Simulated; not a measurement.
# CHNSi (triplet): one geometry, many settings at a displaced geometry (v1)

Aim: run CHNSi (triplet) at one geometry under a spread of methods and options, and see what each costs and gives.

Program: an electronic-structure code, Gaussian basis. Level of theory: the settings change from run to run. These are calculated values, not measurements.

20 further runs of the same task are left out: 6 that didn't finish, 14 set aside as unsound or not needed.

## Step 1: The system

The geometry is a PBE0/def2-TZVP stationary point (not a proven minimum) with its atoms shifted at random (size 0.040 Å).

4 atoms, charge 0, spin multiplicity 3.

Atoms are counted from 1 here; the program's logs count them from 0.

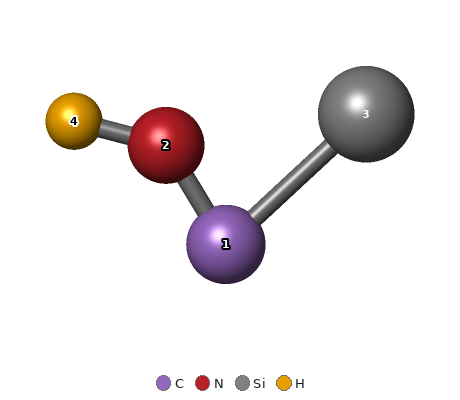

The structure; carbon purple, nitrogen red, silicon grey, hydrogen amber; atoms are numbered from 1 in the order of the file.

## Step 2: MP2 on UHF/cc-pVDZ

The input, in.yaml:

```yaml
crystal:
  periodic: [false, false, false]
  atoms:
    - {symbol: C, position_ang: [-0.022789, -0.802370, 0.810852]}
    - {symbol: N, position_ang: [-0.023622, 0.375608, 1.133561]}
    - {symbol: Si, position_ang: [0.024342, 0.124250, -0.983783]}
    - {symbol: H, position_ang: [-0.078435, 0.879408, 1.997827]}
basis:
  gaussian: {orbitals: cc-pVDZ}
magnetization: {spin_polarized: true, initial_magnetization: 2}
correlation: {method: mp2, electrons: outside_noble_gas}
accuracy: high
output: {forces: true}
```

Run with:

```bash
> dft run in.yaml --threads 1 --pin off --events-out ev --progress --plain --max-ram 2393MiB
```

What it wrote:

```text
Functional definition: HF
  name "HF"
  cite "Fock, Z. Phys. 61, 126 (1930) doi:10.1007/BF01340294"
  parent pbe
  exchange = exact_x
  correlation = 0
1114 factors; integrals over basis functions are off by at most 3.2e-9 eV
mean field evaluation 1: about -10383.7958 eV, gradient 1.8e1 eV
mean field evaluation 2: about -10383.8022 eV, gradient 1.8e1 eV
mean field evaluation 4: about -10386.2942 eV, gradient 3.2e0 eV
mean field evaluation 8: about -10386.6411 eV, gradient 2.3e-1 eV
mean field evaluation 16: about -10386.6454 eV, gradient 2.6e-8 eV
mean field -10386.64535509 eV, -381.7021764784 hartree, gradient 7.2e-8 eV, S^2 2.073427; 2 other end points of the search recorded, 0 dependent functions left out
7 core orbitals not correlated: weight in the atoms' cores, before any rotation towards them, 1.000 or more for the frozen orbitals, at most 0.000 for the correlated occupied ones
reference -10386.64535509 eV, -381.7021764784 hartree; 8, 6 occupied and 36, 38 virtual orbitals, 1114 factors
second order -8.97652845 eV of doubles, -0.00000000 eV of singles
the calculation of the forces begins
Total energy: -10395.62188353 eV, -382.0320578143 hartree
Atom 0 at    -0.022789    -0.802370     0.810852 Å, force     0.008205    -2.477072    -0.368131 eV/Å
Atom 1 at    -0.023622     0.375608     1.133561 Å, force    -0.005356     1.728163    -0.116342 eV/Å
Atom 2 at     0.024342     0.124250    -0.983783 Å, force     0.019393     0.168992    -0.350963 eV/Å
Atom 3 at    -0.078435     0.879408     1.997827 Å, force    -0.022242     0.579917     0.835437 eV/Å
Dipole moment:    -0.020755     0.280571     0.446883 e Å
```

Run time: 11 s. Hardware: 1 thread of Intel Xeon at 2.50GHz, shared host.

From the report: ⟨S²⟩ of the determinant 2.073 (pure triplet: 2.00).

## Step 3: MP2 on ROHF/6-31G*

in.yaml, as its differences from that of step 2:

```diff
@@ -8,6 +8,5 @@
 basis:
-  gaussian: {orbitals: cc-pVDZ}
-magnetization: {spin_polarized: true, initial_magnetization: 2}
-correlation: {method: mp2, electrons: outside_noble_gas}
-accuracy: high
+  gaussian: {orbitals: "6-31G*"}
+magnetization: {spin_polarized: false, initial_magnetization: 2}
+correlation: {method: mp2, electrons: valence}
 output: {forces: true}
```

Launched as before.

What it wrote (excerpt; [...] marks lines left out):

```text
Functional definition: HF
  name "HF"
  cite "Fock, Z. Phys. 61, 126 (1930) doi:10.1007/BF01340294"
  parent pbe
[...]
479 factors; integrals over basis functions are off by at most 8.1e-4 eV
[...]
mean field -10385.62320105 eV, -381.6646130103 hartree, gradient 2.0e-6 eV, S^2 2.000000; 3 other end points of the search recorded, 0 dependent functions left out
[...]
7 core orbitals not correlated: weight in the atoms' cores, before any rotation towards them, 1.000 or more for the frozen orbitals, at most 0.000 for the correlated occupied ones
reference -10385.62320105 eV, -381.6646130103 hartree; 8, 6 occupied and 36, 38 virtual orbitals, 479 factors
second order -9.03283871 eV of doubles, -0.13041041 eV of singles
[...]
Total energy: -10394.78645016 eV, -382.0013562042 hartree
Atom 0 at    -0.022789    -0.802370     0.810852 Å, force     0.020406    -2.141917    -0.684163 eV/Å
Atom 1 at    -0.023622     0.375608     1.133561 Å, force    -0.014889     1.503455     0.002899 eV/Å
Atom 2 at     0.024342     0.124250    -0.983783 Å, force     0.009375     0.028049    -0.013551 eV/Å
Atom 3 at    -0.078435     0.879408     1.997827 Å, force    -0.014892     0.610412     0.694815 eV/Å
Dipole moment:    -0.022769     0.264408     0.472863 e Å
```

It took 8.5 s on 1 thread of Intel Xeon at 2.50GHz, shared host.

## Step 4: CISD/6-31G

in.yaml, as its differences from that of step 3:

```diff
@@ -8,5 +8,5 @@
 basis:
-  gaussian: {orbitals: "6-31G*"}
+  gaussian: {orbitals: 6-31G, fitting: {mean_field: def2-universal-jkfit}}
 magnetization: {spin_polarized: false, initial_magnetization: 2}
-correlation: {method: mp2, electrons: valence}
-output: {forces: true}
+correlation: {active_space: {ras: {orbitals: [6, 2, 18], electrons: 14, max_holes: 2, max_particles: 2}, fixed_orbitals: true}}
+scf: {lower_state_search: light}
```

The command is unchanged.

What it wrote:

```text
Functional definition: HF
  name "HF"
  cite "Fock, Z. Phys. 61, 126 (1930) doi:10.1007/BF01340294"
  parent pbe
  exchange = exact_x
  correlation = 0
298 factors; integrals over basis functions are off by at most 2.1e-2 eV
mean field evaluation 1: about -10382.5104 eV, gradient 1.8e1 eV
mean field evaluation 2: about -10383.4031 eV, gradient 1.3e1 eV
mean field evaluation 4: about -10383.9957 eV, gradient 1.1e0 eV
mean field evaluation 8: about -10384.0297 eV, gradient 6.3e-4 eV
mean field evaluation 16: about -10381.5508 eV, gradient 5.4e0 eV
mean field -10384.02974512 eV, -381.6060545850 hartree, gradient 2.9e-6 eV, S^2 2.000000; 4 other end points of the search recorded, 0 dependent functions left out
reference -10384.02974512 eV, -381.6060545850 hartree; 15, 13 occupied and 18, 20 virtual orbitals, 298 factors
state -10389.99548804 eV, -381.8252915935 hartree
Total energy: -10389.99548804 eV, -381.8252915935 hartree
```

Run time: 4.7 s. Hardware: 1 thread of Intel Xeon at 2.50GHz, shared host.

From the report: 102,412 determinants.

## Step 5: HF/cc-pVDZ

The input, in.yaml:

```yaml
crystal:
  periodic: [false, false, false]
  atoms:
    - {symbol: C, position_ang: [-0.022789, -0.802370, 0.810852]}
    - {symbol: N, position_ang: [-0.023622, 0.375608, 1.133561]}
    - {symbol: Si, position_ang: [0.024342, 0.124250, -0.983783]}
    - {symbol: H, position_ang: [-0.078435, 0.879408, 1.997827]}
basis:
  gaussian: {orbitals: cc-pVDZ, fitting: {mean_field: def2-universal-jkfit}}
magnetization: {spin_polarized: true, initial_magnetization: 2}
hamiltonian: {xc: hf, pseudopotentials: {relativity: none}}
accuracy: high
output: {forces: true, orbitals: {seedname: orbitals}}
```

The command is unchanged.

What it wrote (excerpt; [...] marks lines left out):

```text
Functional definition: HF
  name "HF"
  cite "Fock, Z. Phys. 61, 126 (1930) doi:10.1007/BF01340294"
  parent pbe
[...]
298 factors; integrals over basis functions are off by at most 1.9e-1 eV
[...]
mean field -10386.64368556 eV, -381.7021151244 hartree, gradient 2.3e-8 eV, S^2 2.073392; 2 other end points of the search recorded, 0 dependent functions left out
[...]
reference -10386.64368556 eV, -381.7021151244 hartree; 15, 13 occupied and 36, 38 virtual orbitals, 298 factors
Total energy: -10386.64368556 eV, -381.7021151244 hartree
Atom 0 at    -0.022789    -0.802370     0.810852 Å, force    -0.007827    -0.881775     0.234964 eV/Å
Atom 1 at    -0.023622     0.375608     1.133561 Å, force    -0.016335     0.789834    -0.464717 eV/Å
Atom 2 at     0.024342     0.124250    -0.983783 Å, force     0.013561     0.164691    -0.045033 eV/Å
Atom 3 at    -0.078435     0.879408     1.997827 Å, force     0.010601    -0.072750     0.274785 eV/Å
Dipole moment:    -0.020891     0.236340     0.365187 e Å
```

Run time: 4.1 s. Hardware: 1 thread of Intel Xeon at 2.50GHz, shared host.

From the report: ⟨S²⟩ of the determinant 2.073 (pure triplet: 2.00).

## Step 6: CCSD(T) on ROHF/6-31G

The input, in.yaml:

```yaml
crystal:
  periodic: [false, false, false]
  atoms:
    - {symbol: C, position_ang: [-0.022789, -0.802370, 0.810852]}
    - {symbol: N, position_ang: [-0.023622, 0.375608, 1.133561]}
    - {symbol: Si, position_ang: [0.024342, 0.124250, -0.983783]}
    - {symbol: H, position_ang: [-0.078435, 0.879408, 1.997827]}
basis:
  gaussian: {orbitals: 6-31G}
magnetization: {spin_polarized: false, initial_magnetization: 2}
correlation: {method: ccsd_t, electrons: all}
```

Same command.

What it wrote (excerpt; [...] marks lines left out):

```text
Functional definition: HF
  name "HF"
  cite "Fock, Z. Phys. 61, 126 (1930) doi:10.1007/BF01340294"
  parent pbe
[...]
431 factors; integrals over basis functions are off by at most 1.9e-4 eV
[...]
mean field -10384.03069212 eV, -381.6060893867 hartree, gradient 1.6e-6 eV, S^2 2.000000; 5 other end points of the search recorded, 0 dependent functions left out
[...]
determinant -10384.03069212 eV, -381.6060893867 hartree, with singles and doubles -10390.75900482 eV, -381.8533503177 hartree
determinant -10382.45720377 eV, -381.5482647563 hartree, with singles and doubles -10389.09541811 eV, -381.7922146337 hartree
reference -10384.03069212 eV, -381.6060893867 hartree; 15, 13 occupied and 18, 20 virtual orbitals, 431 factors
second order -6.11217327 eV of doubles, -0.07650318 eV of singles
cycle   1  -6.72760106 eV  change    7.1e-4 eV  update   2.5e-3
[...]
cycle   8  -6.72831207 eV  change    7.8e-6 eV  update   1.1e-5
perturbative correction -0.26630571 eV, -0.0097865542 hartree
Total energy: -10391.02530990 eV, -381.8631368490 hartree
```

It took 12 s on 1 thread of Intel Xeon at 2.50GHz, shared host.

From the report: correlation -6.9946 eV; T1 0.024; largest double amplitude 0.09.

## Step 7: BCCD on ROHF/def2-SVP

in.yaml, as its differences from that of step 6:

```diff
@@ -8,4 +8,6 @@
 basis:
-  gaussian: {orbitals: 6-31G}
+  gaussian: {orbitals: def2-SVP}
 magnetization: {spin_polarized: false, initial_magnetization: 2}
-correlation: {method: ccsd_t, electrons: all}
+correlation: {method: bccd, electrons: valence}
+accuracy: high
+output: {forces: true}
```

The command is unchanged.

What it wrote (excerpt; [...] marks lines left out):

```text
Functional definition: HF
  name "HF"
  cite "Fock, Z. Phys. 61, 126 (1930) doi:10.1007/BF01340294"
  parent pbe
[...]
1069 factors; integrals over basis functions are off by at most 3.7e-9 eV
[...]
mean field -10381.55872673 eV, -381.5152463342 hartree, gradient 2.5e-8 eV, S^2 2.000000; 6 other end points of the search recorded, 0 dependent functions left out
[...]
determinant -10381.55872673 eV, -381.5152463342 hartree, with singles and doubles -10391.56685525 eV, -381.8830382736 hartree
determinant -10380.04642790 eV, -381.4596703773 hartree, with singles and doubles -10389.99574598 eV, -381.8253010725 hartree
determinant -10378.44222793 eV, -381.4007171156 hartree, with singles and doubles -10388.62242693 eV, -381.7748325284 hartree
7 core orbitals not correlated: weight in the atoms' cores, before any rotation towards them, 1.000 or more for the frozen orbitals, at most 0.000 for the correlated occupied ones
reference -10381.55872673 eV, -381.5152463342 hartree; 8, 6 occupied and 36, 38 virtual orbitals, 1069 factors
second order -9.14675778 eV of doubles, -0.13465279 eV of singles
cycle   1  -9.97810269 eV  change    3.0e-2 eV  update   1.7e-2
[...]
cycle  29  -9.98181385 eV  change  -7.0e-10 eV  update   1.2e-9
[...]
Total energy: -10391.54054058 eV, -381.8820712271 hartree
Atom 0 at    -0.022789    -0.802370     0.810852 Å, force     0.014536    -1.740603    -0.505445 eV/Å
Atom 1 at    -0.023622     0.375608     1.133561 Å, force    -0.008756     1.242879    -0.247532 eV/Å
Atom 2 at     0.024342     0.124250    -0.983783 Å, force     0.009836     0.012349     0.026086 eV/Å
Atom 3 at    -0.078435     0.879408     1.997827 Å, force    -0.015616     0.485375     0.726891 eV/Å
Dipole moment:    -0.020261     0.274764     0.399158 e Å
```

Wall time 61 s (1 thread of Intel Xeon at 2.50GHz, shared host); peak memory 0.39 GiB.

From the report: correlation -9.9818 eV; largest double amplitude 0.08.

## Step 8: The runs in one table

Where basis and cores are those of an earlier UCCSDT(Q)/cc-pVDZ run (-10396.9603 eV), and the state is the same kind, the miss against it is given.

| level | correlated | functions | energy (eV) | from UCCSDT(Q) (meV) | time |
| --- | --- | --- | --- | --- | --- |
| MP2 on UHF/cc-pVDZ | outside noble gas | 51 | -10395.6219 | 1338.4 | 11 s |
| MP2 on ROHF/6-31G* | valence | 51 | -10394.7865 |  | 8.5 s |
| CISD/6-31G | outside noble gas | 33 | -10389.9955 |  | 4.7 s |
| HF/cc-pVDZ |  | 51 | -10386.6437 |  | 4.1 s |
| CCSD(T) on ROHF/6-31G | all | 33 | -10391.0253 |  | 12 s |
| BCCD on ROHF/def2-SVP | valence | 51 | -10391.5405 |  | 61 s |

## Step 9: What came out

| quantity | value |
| --- | --- |
| runs | 6 |
| quickest | HF/cc-pVDZ, 4.1 s |
| slowest | BCCD on ROHF/def2-SVP, 61 s |

What this shows: Total energies in different bases, with other cores or another treatment of relativity can't be set against each other. BCCD on ROHF/def2-SVP took 15 times as long as HF/cc-pVDZ; the jobs differ in more than the method.
